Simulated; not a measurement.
# CH3ClOZn: a spread of methods and bases

How do the results and run time of CH3ClOZn respond when the settings are drawn wide?

Computed with an electronic-structure code, Gaussian basis. Level: the settings change from run to run.

### 1 The relaxed structure

An earlier PBE0-D4 in a triple-zeta def2 set relaxation fixed the geometry.

SMILES `C[O][Zn][Cl]`, 7 atoms, charge 0, spin multiplicity 1.

Atoms are counted from 1 here; the program's logs count them from 0.

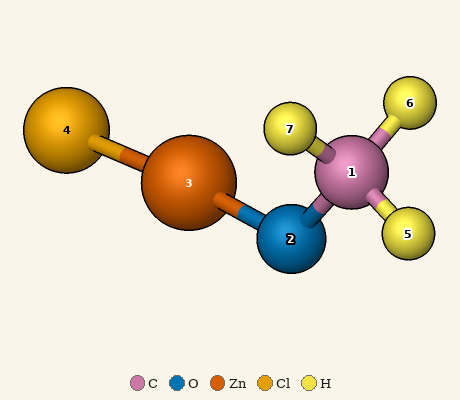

The geometry (carbon pink, oxygen blue, zinc orange, chlorine amber, hydrogen yellow); atoms are numbered from 1 in the order of the file.

### 2 BHLYP/x2c-TZVPPall

Options: a grid of angular degree 11, D4 dispersion, the search for lower states set to full.

Contents of in.yaml:

```yaml
crystal:
  periodic: [false, false, false]
  atoms:
    - {symbol: C, position_ang: [0.146267, 1.090184, 0.177241]}
    - {symbol: O, position_ang: [-0.537563, 0.111281, -0.558025]}
    - {symbol: Zn, position_ang: [-0.351599, -1.635236, -0.403938]}
    - {symbol: Cl, position_ang: [-0.245074, -3.715203, -0.339688]}
    - {symbol: H, position_ang: [-0.196851, 2.074159, -0.159003]}
    - {symbol: H, position_ang: [-0.048291, 1.023758, 1.255582]}
    - {symbol: H, position_ang: [1.233111, 1.051048, 0.027842]}
basis:
  gaussian: {orbitals: x2c-TZVPPall, final_grid: {core_spheres: 5, valence_spheres: 4, degree: 11}}
hamiltonian: {xc: {name: BHLYP}, dispersion: d4}
scf: {lower_state_search: full}
```

Run with:

```console
$ dft run in.yaml --threads 4 --pin off --events-out ev --progress --plain --max-ram 10444MiB
```

Output:

```text
Functional definition: BHLYP
  name "BHLYP"
  cite "Becke, J. Chem. Phys. 98, 1372 (1993) doi:10.1063/1.464304"
  cite "Becke, Phys. Rev. A 38, 3098 (1988) doi:10.1103/PhysRevA.38.3098"
  cite "Lee, Yang & Parr, Phys. Rev. B 37, 785 (1988) doi:10.1103/PhysRevB.37.785"
  parameter a = 0.5
  exchange = (1 - a)*b88_x + a*exact_x
  correlation = lyp_c
1547 factors; their error is unknown
mean field evaluation 1: about -64559.2950 eV, gradient 5.5e1 eV
mean field evaluation 2: about -64552.2969 eV, gradient 9.0e1 eV
mean field evaluation 4: about -64564.7705 eV, gradient 2.8e0 eV
mean field evaluation 8: about -64565.2361 eV, gradient 9.6e-1 eV
mean field evaluation 16: about -64565.2372 eV, gradient 3.9e-5 eV
mean field evaluation 32: about -64565.2372 eV, gradient 1.4e-1 eV
mean field -64565.23724354 eV, -2372.7287048105 hartree, gradient 5.8e-5 eV, S^2 0.000000; 2 other end points of the search recorded, 0 dependent functions left out
reference -64565.23742498 eV, -2372.7287114784 hartree; 32, 32 occupied and 178, 178 virtual orbitals, 1547 factors
Total energy: -64565.38265439 eV, -2372.7340485606 hartree
Relativity: scalar
```

It took 3.6 s on 4 threads of AMD EPYC 7R43, shared host; peak memory 0.65 GiB.

### 3 PBEsol/def2-TZVPD

This run has charge +1, multiplicity 2, atoms shaken by 0.08 Å, D4 dispersion.

Contents of in.yaml:

```yaml
crystal:
  periodic: [false, false, false]
  atoms:
    - {symbol: C, position_ang: [-0.008722, 1.125888, 0.201724]}
    - {symbol: O, position_ang: [-0.545733, 0.171154, -0.495040]}
    - {symbol: Zn, position_ang: [-0.267898, -1.587602, -0.232447]}
    - {symbol: Cl, position_ang: [-0.335682, -3.841781, -0.432459]}
    - {symbol: H, position_ang: [-0.174726, 2.064054, -0.163160]}
    - {symbol: H, position_ang: [0.034833, 1.023518, 1.204238]}
    - {symbol: H, position_ang: [1.244730, 1.038949, 0.010900]}
basis:
  gaussian: {orbitals: def2-TZVPD}
total_charge: 1
magnetization: {spin_polarized: true, initial_magnetization: 1}
hamiltonian: {xc: {name: PBEsol}, dispersion: d4}
output: {forces: true}
```

Same command.

Output:

```text
Functional definition: PBEsol
  name "PBEsol"
  cite "Perdew et al., Phys. Rev. Lett. 100, 136406 (2008) doi:10.1103/PhysRevLett.100.136406"
  cite "Perdew, Burke & Ernzerhof, Phys. Rev. Lett. 77, 3865 (1996) doi:10.1103/PhysRevLett.77.3865"
  parent pbesol
  exchange = pbesol_x
  correlation = pbesol_c
1255 factors; their error is unknown
mean field evaluation 1: about -63942.7924 eV, gradient 1.1e2 eV
mean field evaluation 2: about -63593.2601 eV, gradient 2.9e2 eV
mean field evaluation 4: about -63915.0203 eV, gradient 1.1e2 eV
mean field evaluation 8: about -63984.4829 eV, gradient 3.1e0 eV
mean field evaluation 16: about -63984.5325 eV, gradient 1.7e-1 eV
mean field evaluation 32: about -63979.3300 eV, gradient 2.1e1 eV
mean field -63984.47978191 eV, -2351.3862617469 hartree, gradient 1.2e-6 eV, S^2 0.753186; 5 other end points of the search recorded, 0 dependent functions left out
the calculation of the forces begins
reference -63984.47984699 eV, -2351.3862641389 hartree; 32, 31 occupied and 169, 170 virtual orbitals, 1255 factors
Total energy: -63984.51302471 eV, -2351.3874833973 hartree
Atom 0 at    -0.008722     1.125888     0.201724 Å, force     3.734428    -0.691653    -2.016035 eV/Å
Atom 1 at    -0.545733     0.171154    -0.495040 Å, force    -0.881431    -1.507363    -1.160946 eV/Å
Atom 2 at    -0.267898    -1.587602    -0.232447 Å, force    -0.507039    -2.977291    -0.406138 eV/Å
Atom 3 at    -0.335682    -3.841781    -0.432459 Å, force     0.174532     2.263338     0.282439 eV/Å
Atom 4 at    -0.174726     2.064054    -0.163160 Å, force    -0.912839     3.091212    -1.136175 eV/Å
Atom 5 at     0.034833     1.023518     1.204238 Å, force    -0.036882    -0.437877     4.187875 eV/Å
Atom 6 at     1.244730     1.038949     0.010900 Å, force    -1.570769     0.259634     0.248980 eV/Å
Dipole moment:     0.353368     1.169018     0.346377 e Å
```

Wall time 7 s (4 threads of AMD EPYC 7R43, shared host).

Largest force 4.300 eV/Å, ⟨S²⟩ 0.753.

### 4 revPBE0/aug-pcseg-2

This run has coordinates scaled by 1.05.

Contents of in.yaml:

```yaml
crystal:
  periodic: [false, false, false]
  atoms:
    - {symbol: C, position_ang: [0.153580, 1.144693, 0.186103]}
    - {symbol: O, position_ang: [-0.564441, 0.116845, -0.585926]}
    - {symbol: Zn, position_ang: [-0.369179, -1.716998, -0.424135]}
    - {symbol: Cl, position_ang: [-0.257328, -3.900963, -0.356673]}
    - {symbol: H, position_ang: [-0.206694, 2.177867, -0.166953]}
    - {symbol: H, position_ang: [-0.050705, 1.074946, 1.318361]}
    - {symbol: H, position_ang: [1.294767, 1.103600, 0.029234]}
basis:
  gaussian: {orbitals: aug-pcseg-2}
hamiltonian: {xc: {name: revPBE0}}
```

The command is unchanged.

Output:

```text
Functional definition: revPBE0
  name "revPBE0"
  cite "Zhang & Yang, Phys. Rev. Lett. 80, 890 (1998) doi:10.1103/PhysRevLett.80.890"
  cite "Adamo & Barone, J. Chem. Phys. 110, 6158 (1999) doi:10.1063/1.478522"
  cite "Perdew, Burke & Ernzerhof, Phys. Rev. Lett. 77, 3865 (1996) doi:10.1103/PhysRevLett.77.3865"
  parameter a = 0.25
  parameter kappa = 1.245
  parameter beta = 0.06672455060314922
  exchange = (1 - a)*pbe_x(kappa = kappa, mu = beta*pi^2/3) + a*exact_x
  correlation = pbe_c(beta = beta)
1519 factors; their error is unknown
mean field evaluation 1: about -64064.1305 eV, gradient 6.6e1 eV
mean field evaluation 2: about -64013.7930 eV, gradient 1.7e2 eV
mean field evaluation 4: about -64071.7732 eV, gradient 1.5e1 eV
mean field evaluation 8: about -64072.0846 eV, gradient 2.8e-1 eV
mean field evaluation 16: about -64072.3200 eV, gradient 1.6e-4 eV
mean field -64072.31995462 eV, -2354.6143285538 hartree, gradient 5.1e-5 eV, S^2 0.000000; 0 other end points of the search recorded, 0 dependent functions left out
reference -64072.32001648 eV, -2354.6143308274 hartree; 32, 32 occupied and 260, 260 virtual orbitals, 1519 factors
Total energy: -64072.32001648 eV, -2354.6143308274 hartree
```

It took 3.5 s on 4 threads of AMD EPYC 7R43, shared host; peak memory 0.7 GiB.

### 5 wPBEh/def2-TZVPD

Options: a point charge of -1.00 e beside it.

Contents of in.yaml:

```yaml
crystal:
  periodic: [false, false, false]
  atoms:
    - {symbol: C, position_ang: [0.146267, 1.090184, 0.177241]}
    - {symbol: O, position_ang: [-0.537563, 0.111281, -0.558025]}
    - {symbol: Zn, position_ang: [-0.351599, -1.635236, -0.403938]}
    - {symbol: Cl, position_ang: [-0.245074, -3.715203, -0.339688]}
    - {symbol: H, position_ang: [-0.196851, 2.074159, -0.159003]}
    - {symbol: H, position_ang: [-0.048291, 1.023758, 1.255582]}
    - {symbol: H, position_ang: [1.233111, 1.051048, 0.027842]}
basis:
  gaussian: {orbitals: def2-TZVPD, point_charges: [{charge: -1.00, position_ang: [6.129, 0.977, 0.443]}]}
hamiltonian: {xc: {name: wPBEh}}
output: {forces: true}
```

Launched as before.

Output:

```text
Functional definition: wPBEh
  name "wPBEh"
  cite "Heyd, Scuseria & Ernzerhof, J. Chem. Phys. 118, 8207 (2003) doi:10.1063/1.1564060"
  cite "Krukau, Vydrov, Izmaylov & Scuseria, J. Chem. Phys. 125, 224106 (2006) doi:10.1063/1.2404663"
  cite "Heyd & Scuseria, J. Chem. Phys. 120, 7274 (2004) doi:10.1063/1.1668634"
  cite "Ernzerhof & Perdew, J. Chem. Phys. 109, 3313 (1998) doi:10.1063/1.476928"
  cite "Perdew, Burke & Ernzerhof, Phys. Rev. Lett. 77, 3865 (1996) doi:10.1103/PhysRevLett.77.3865"
  parent pbe
  parameter a = 0.25
  parameter omega = 0.11/bohr
  exchange = wpbe_x - a*pbe_x_sr(omega) + a*exact_x_sr(omega)
  correlation = pbe_c
1356 factors; their error is unknown
114 factors; integrals over basis functions are off by at most 6.0e-5 eV
mean field evaluation 1: about -64056.2990 eV, gradient 7.2e1 eV
mean field evaluation 2: about -63990.3837 eV, gradient 1.9e2 eV
mean field evaluation 4: about -64064.6600 eV, gradient 1.9e1 eV
mean field evaluation 8: about -64065.1098 eV, gradient 6.8e-2 eV
mean field evaluation 16: about -64065.2327 eV, gradient 7.6e-5 eV
mean field -64065.23267268 eV, -2354.3538757465 hartree, gradient 1.8e-5 eV, S^2 0.000000; 0 other end points of the search recorded, 0 dependent functions left out
the calculation of the forces begins
reference -64065.23273416 eV, -2354.3538780058 hartree; 32, 32 occupied and 169, 169 virtual orbitals, 1356 factors
Total energy: -64065.23273416 eV, -2354.3538780058 hartree
Atom 0 at     0.146267     1.090184     0.177241 Å, force     0.287227     0.140764     0.109915 eV/Å
Atom 1 at    -0.537563     0.111281    -0.558025 Å, force    -0.266241    -0.161572    -0.127037 eV/Å
Atom 2 at    -0.351599    -1.635236    -0.403938 Å, force     0.208081     0.149125     0.033300 eV/Å
Atom 3 at    -0.245074    -3.715203    -0.339688 Å, force    -0.073778    -0.103673    -0.011487 eV/Å
Atom 4 at    -0.196851     2.074159    -0.159003 Å, force    -0.021456    -0.005822    -0.015246 eV/Å
Atom 5 at    -0.048291     1.023758     1.255582 Å, force    -0.005591    -0.011081    -0.015473 eV/Å
Atom 6 at     1.233111     1.051048     0.027842 Å, force    -0.078583    -0.000275     0.025747 eV/Å
Dipole moment:     0.263902     0.313771     0.154676 e Å
```

Run time: 3.3 s. Hardware: 4 threads of AMD EPYC 7R43, shared host; peak memory 0.61 GiB.

Largest force 0.338 eV/Å, dipole 2.10 D.

### 6 CAM-B3LYP/STO-3G

Set apart from the defaults: charge +1, multiplicity 2, D3(BJ) dispersion, high accuracy.

Changes to in.yaml since step 5:

```diff
@@ -11,4 +11,6 @@
 basis:
-  gaussian: {orbitals: def2-TZVPD, point_charges: [{charge: -1.00, position_ang: [6.129, 0.977, 0.443]}]}
-hamiltonian: {xc: {name: wPBEh}}
-output: {forces: true}
+  gaussian: {orbitals: STO-3G}
+total_charge: 1
+magnetization: {spin_polarized: true, initial_magnetization: 1}
+hamiltonian: {xc: {name: CAM-B3LYP}, dispersion: d3bj}
+accuracy: high
```

The command is unchanged.

Output:

```text
Functional definition: CAM-B3LYP
  name "CAM-B3LYP"
  cite "Yanai, Tew & Handy, Chem. Phys. Lett. 393, 51 (2004) doi:10.1016/j.cplett.2004.06.011"
  cite "Iikura, Tsuneda, Yanai & Hirao, J. Chem. Phys. 115, 3540 (2001) doi:10.1063/1.1383587"
  cite "Becke, Phys. Rev. A 38, 3098 (1988) doi:10.1103/PhysRevA.38.3098"
  cite "Lee, Yang & Parr, Phys. Rev. B 37, 785 (1988) doi:10.1103/PhysRevB.37.785"
  cite "Vosko, Wilk & Nusair, Can. J. Phys. 58, 1200 (1980) doi:10.1139/p80-159"
  parameter alpha = 0.19
  parameter beta = 0.46
  parameter omega = 0.33/bohr
  parameter ac = 0.81
  # Exact exchange under (alpha + beta erf(omega r))/r, Becke's under what is left of 1/r.
  exchange = (1 - alpha - beta)*b88_x + beta*b88_x_sr(omega) + alpha*exact_x + beta*exact_x_lr(omega)
  correlation = (1 - ac)*vwn5_c + ac*lyp_c
672 factors; integrals over basis functions are off by at most 2.4e-8 eV
225 factors; integrals over basis functions are off by at most 3.6e-9 eV
mean field evaluation 1: about -62428.9240 eV, gradient 1.7e2 eV
mean field evaluation 2: about -62836.4490 eV, gradient 9.6e1 eV
mean field evaluation 4: about -63002.9617 eV, gradient 1.2e2 eV
mean field evaluation 8: about -63148.4951 eV, gradient 1.3e2 eV
mean field evaluation 16: about -63329.9181 eV, gradient 1.3e-1 eV
mean field evaluation 32: about -63329.9333 eV, gradient 8.0e-4 eV
mean field evaluation 64: about -63329.9333 eV, gradient 7.6e-3 eV
mean field -63329.93332384 eV, -2327.3321230806 hartree, gradient 1.7e-8 eV, S^2 0.820334; 6 other end points of the search recorded, 0 dependent functions left out
reference -63329.93334057 eV, -2327.3321236952 hartree; 32, 31 occupied and 8, 9 virtual orbitals, 672 factors
Total energy: -63330.03186407 eV, -2327.3357443673 hartree
```

Run time: 23 s. Hardware: 4 threads of AMD EPYC 7R43, shared host.

⟨S²⟩ 0.820.

(Continued in part 2 of 2.)
